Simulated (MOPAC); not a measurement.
# O2 (oxygen): PM3

Aim: the adiabatic ionisation energy of O2 (oxygen) at PM3, from 2 runs. 

The calculation is run with MOPAC 23.2.5.

8 further runs of the same task are left out: 8 set aside as unsound or not needed.

**Measured values to compare with.**

NIST CCCBDB quotes, for the gas: adiabatic ionisation energy 12.07 eV.

From Huber and Herzberg, Constants of Diatomic Molecules, for the gas: bond length 1.20752 Å.

The runs below are set against these values where they give the same quantity.

## 1. The system as given

O2 has 2 atoms, charge 0, and is taken as a triplet. As SMILES, `O=O`. All atoms were displaced at random from a relaxed shape. The run starts from this shape.

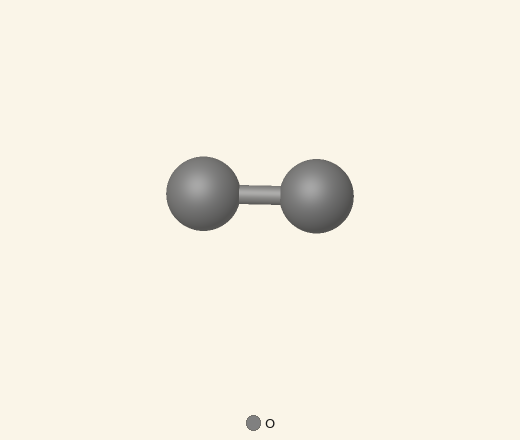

The structure, seen from a chosen angle (oxygen grey).

## 2. A structure relaxation at PM3

calc.mop

```
TRIPLET EF PRECISE GNORM=0.02 MULLIK CYCLES=300 UHF DISP PM3 AUX(PRECISION=9) THREADS=1
job O2

O      0.509134    -0.157666     0.272684
O     -0.505841     0.161498    -0.264778
```

Run with:

```console
$ mopac calc.mop
```

calc.out:

```text
MOPAC v23.2.5
PM3 CALCULATION RESULTS
[...]
 *  GNORM      - EXIT WHEN GRADIENT NORM DROPS BELOW 0.020
[...]
           Empirical Formula: O2  =     2 atoms
      MOLECULAR POINT GROUP   :   D*h
[...]
 CYCLE:     1 TIME:   0.000 TIME LEFT:  2.00D  GRAD.:    90.308 HEAT: -3.430977
[...]
 CYCLE:     5 TIME:   0.000 TIME LEFT:  2.00D  GRAD.:     0.002 HEAT: -4.198757
[...]
     SCF FIELD WAS ACHIEVED
[...]
                              SUM =         -4.19876 KCAL/MOL = FINAL HEAT OF FORMATION
          TOTAL ENERGY            =       -584.03193 EV
          ELECTRONIC ENERGY       =       -951.12182 EV
          CORE-CORE REPULSION     =        367.08988 EV
          COSMO AREA              =         49.70 SQUARE ANGSTROMS
          COSMO VOLUME            =         31.81 CUBIC ANGSTROMS
          GRADIENT NORM           =          0.00244          =       0.00172 PER ATOM
          IONIZATION POTENTIAL    =         11.705105 EV
          ALPHA SOMO LUMO (EV)    =        -11.705  4.925
          BETA  SOMO LUMO (EV)    =        -16.216  0.005
          NO. OF ALPHA ELECTRONS  =          7
          NO. OF BETA  ELECTRONS  =          5
          MOLECULAR WEIGHT        =         31.9988         POINT GROUP:  D*h
[...]
                             CARTESIAN COORDINATES
   1    O        0.499909096    -0.154286613     0.266234156
   2    O       -0.496616096     0.158118613    -0.258328156
           Empirical Formula: O2  =     2 atoms
      MOLECULAR POINT GROUP   :   D*h
[...]
              NET ATOMIC CHARGES AND DIPOLE CONTRIBUTIONS
  ATOM NO.   TYPE          CHARGE      No. of ELECS.   s-Pop       p-Pop
    1          O          -0.000000        6.0000     1.92087     4.07913
    2          O           0.000000        6.0000     1.92087     4.07913
 DIPOLE           X         Y         Z       TOTAL
 POINT-CHG.    -0.000     0.000    -0.000     0.000
 HYBRID         0.000    -0.000     0.000     0.000
 SUM           -0.000     0.000    -0.000     0.000
[...]
                    (S**2)  =    2.000018
[...]
 * JOB ENDED NORMALLY *
[...]
```

Run time: 0.04 s. Hardware: 1 thread of Arm Neoverse N1, shared host.

Steps, from the record of the run:

```
step  energy from the first frame kept (eV)  largest force (eV/Å)
   0                                 0.0000                2.7691
   1                                -0.0239                1.6064
   2                                -0.0332                0.1382
   3                                -0.0333                0.0060
   4                                -0.0333                0.0001
```

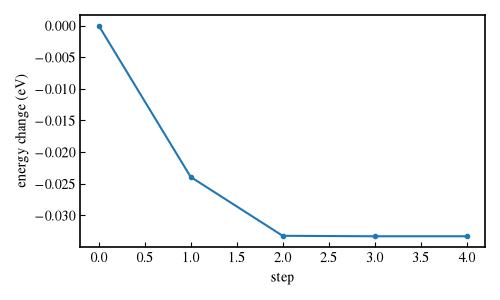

Energy along the run.

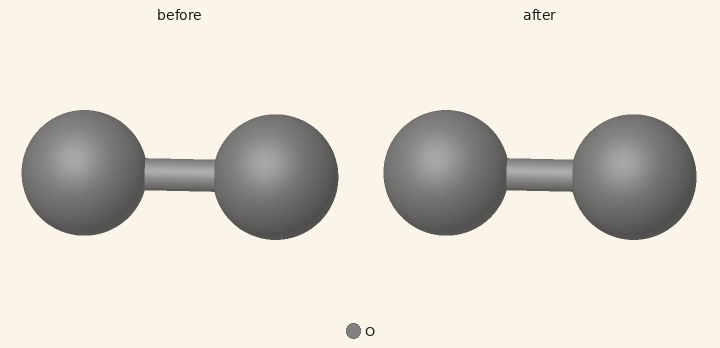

Before and after, at one scale.

After the run. Bond lengths: O1–O2 1.169 Å.

## 3. The doublet cation: a structure relaxation at PM3

job.mop

```
pm3 disp cycles=300 charge=1 gnorm=0.05 uhf doublet aux(precision=6) t=10m threads=1
O2 optimise

O      0.499909 1    -0.154287 1     0.266234 1
O     -0.496616 1     0.158119 1    -0.258328 1
```

Run with:

```console
$ mopac job.mop
```

job.out:

```text
MOPAC v23.2.5
PM3 CALCULATION RESULTS
[...]
 *  GNORM      - EXIT WHEN GRADIENT NORM DROPS BELOW 0.050
[...]
           Empirical Formula: O2  =     2 atoms
      MOLECULAR POINT GROUP   :   D*h
[...]
 CYCLE:     1 TIME:   0.000 TIME LEFT: 10.00M  GRAD.:   253.334 HEAT:  265.7109
[...]
 CYCLE:    10 TIME:   0.000 TIME LEFT: 10.00M  GRAD.:     0.045 HEAT:  260.3317
[...]
     SCF FIELD WAS ACHIEVED
[...]
                              SUM =        260.33169 KCAL/MOL = FINAL HEAT OF FORMATION
          TOTAL ENERGY            =       -572.56081 EV
          ELECTRONIC ENERGY       =       -953.90962 EV
          CORE-CORE REPULSION     =        381.34882 EV
          COSMO AREA              =         48.91 SQUARE ANGSTROMS
          COSMO VOLUME            =         31.22 CUBIC ANGSTROMS
          GRADIENT NORM           =          0.04495          =       0.03179 PER ATOM
          IONIZATION POTENTIAL    =         21.756276 EV
          ALPHA SOMO LUMO (EV)    =        -21.756-11.236
          BETA  SOMO LUMO (EV)    =        -27.873-10.908
          NO. OF ALPHA ELECTRONS  =          6
          NO. OF BETA  ELECTRONS  =          5
          MOLECULAR WEIGHT        =         31.9988         POINT GROUP:  D*h
[...]
                             CARTESIAN COORDINATES
   1    O        0.478577549    -0.145910481     0.249221228
   2    O       -0.475284549     0.149742481    -0.241315228
           Empirical Formula: O2  =     2 atoms
      MOLECULAR POINT GROUP   :   D*h
[...]
              NET ATOMIC CHARGES AND DIPOLE CONTRIBUTIONS
  ATOM NO.   TYPE          CHARGE      No. of ELECS.   s-Pop       p-Pop
    1          O           0.500000        5.5000     1.90210     3.59790
    2          O           0.500000        5.5000     1.90210     3.59790
 DIPOLE           X         Y         Z       TOTAL
 POINT-CHG.    -0.000     0.000    -0.000     0.000
 HYBRID         0.000    -0.000     0.000     0.000
 SUM           -0.000     0.000    -0.000     0.000
[...]
                    (S**2)  =    0.750005
[...]
 * JOB ENDED NORMALLY *
[...]
```

Run time: 0.04 s. Hardware: 1 thread of Arm Neoverse N1, shared host.

The path in brief:

```
step  energy from the first frame kept (eV)  largest force (eV/Å)
   0                                 0.0000                7.7680
   1                                -0.2149                2.5695
   2                                -0.2325                0.5136
   3                                -0.2333                0.0342
   4                                -0.2333                0.0253
   5                                -0.2333                0.0045
   6                                -0.2333                0.0052
   7                                -0.2333                0.0019
   8                                -0.2333                0.0030
   9                                -0.2333                0.0014
```

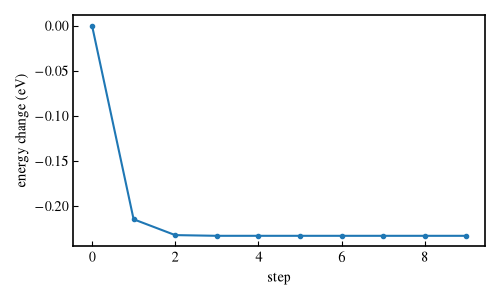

Energy along the run.

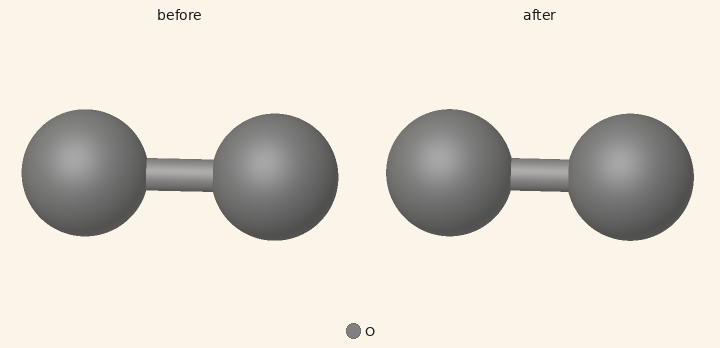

Before and after, at one scale.

After the run. Bond lengths: O1–O2 1.113 Å.

## 4. Results

At PM3:

```
                                                               quantity           value
                                    run 1, PM3: total energy at the end    -21.46278 Eh
                                              run 1, PM3: dipole moment          0.00 D
                                 run 1, PM3: HOMO energy (over α and β)       -11.71 eV
                                 run 1, PM3: LUMO energy (over α and β)         0.01 eV
                                                run 1, PM3: bond length         1.169 Å
                                          run 1, PM3: heat of formation   -4.2 kcal/mol
                                                       run 1, PM3: ⟨S²⟩           2.000
                                doublet cation: total energy at the end    -21.04122 Eh
                             doublet cation: HOMO energy (over α and β)       -21.76 eV
                                            doublet cation: bond length         1.113 Å
                                      doublet cation: heat of formation  260.3 kcal/mol
                                                   doublet cation: ⟨S²⟩           0.750
adiabatic ionisation energy (to the doublet cation, no zero-point term)       11.471 eV
```

**Reading.** The adiabatic ionisation energy (to the doublet cation, no zero-point term) is 11.47 eV (1107 kJ/mol). The measured adiabatic value is 12.07 eV (NIST CCCBDB), which includes the change in zero-point energy. The optimisation (run 1, PM3) took 4 steps and changed the energy by -0.033 eV. The measured bond length is 1.208 Å (Huber and Herzberg, Constants of Diatomic Molecules); the computed value is 0.039 Å (3 %) too low. The optimisation (doublet cation) took 9 steps and changed the energy by -0.233 eV.
